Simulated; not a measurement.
# Phonon dispersion of SnTe

SnTe, cubic, space group Fm3̄m (No. 225); a = 6.410 Å. Frequencies computed with PBE from force constants that density-functional perturbation theory gave on 4 × 4 × 4 wavevectors (a plane-wave cutoff of 420 eV and 12 × 12 × 12 k-points), at the computed lattice constants.

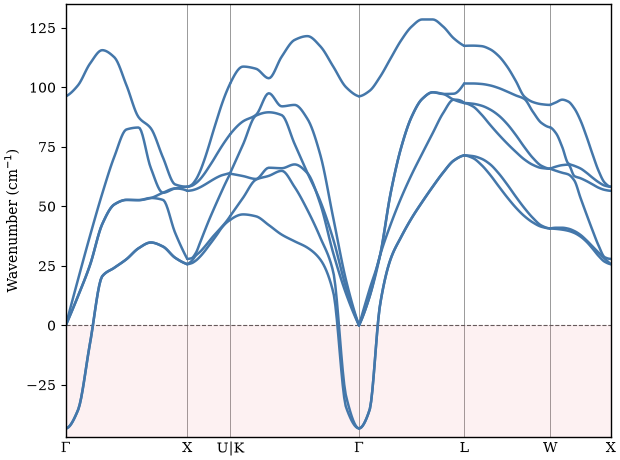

What lies below zero in the plot are imaginary frequencies. Two branches dip below zero; the softest mode has 43.3i cm⁻¹, at Γ. A static lattice of this kind isn't a minimum of the energy with PBE: displacing the atoms along the softest mode lowers it. Vibrations at finite temperature, which this calculation leaves out, can still hold such a structure together.

The lowest polar modes of SnTe at the zone centre depend strongly on volume, functional and k-points, so their values here are no measure of the real ones.

Measured cost: 12 min on 8 threads of Arm Neoverse N1, shared host (DFPT phonons, PBE, SnTe, 2 atoms, k-mesh 12×12×12, cutoff 420 eV, q-mesh 4×4×4).
